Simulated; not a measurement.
# Quasi-harmonic free energies of HfN

HfN, cubic, space group Fm3̄m (No. 225). Phonons at six volumes (PBEsol) give the vibrational free energy that is added to the static energy. Triangles mark the minima; the curves are shifted so that they don't overlap.

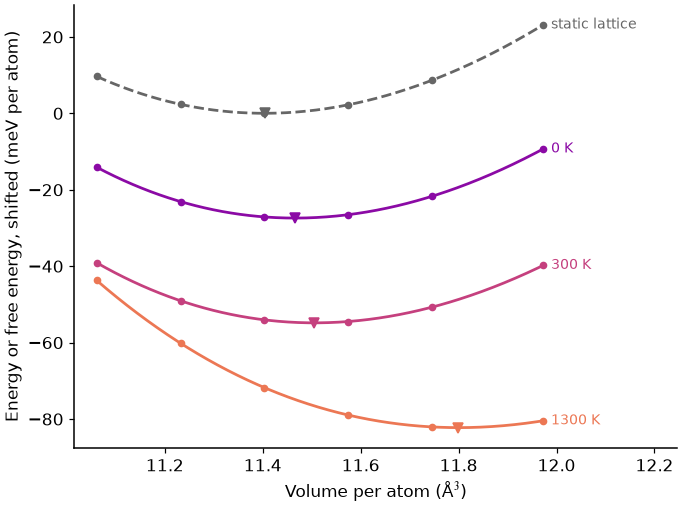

Zero-point vibrations alone move the best volume from 11.40 to 11.47 Å³ per atom, by 0.54 %. At 1300 K the minimum lies at 11.80 Å³, 2.9 % above that at 0 K. Where phonons soften on expansion, a larger volume gains entropy, and with temperature that outweighs the elastic cost.

Values given without a source come from calculations.

Cost of the run (DFPT phonons, PBEsol, HfN, 2 atoms, k-mesh 16×16×16, cutoff 420 eV, q-mesh 4×4×4): 4.6 min of wall time on 8 threads of Arm Neoverse V1, shared host.
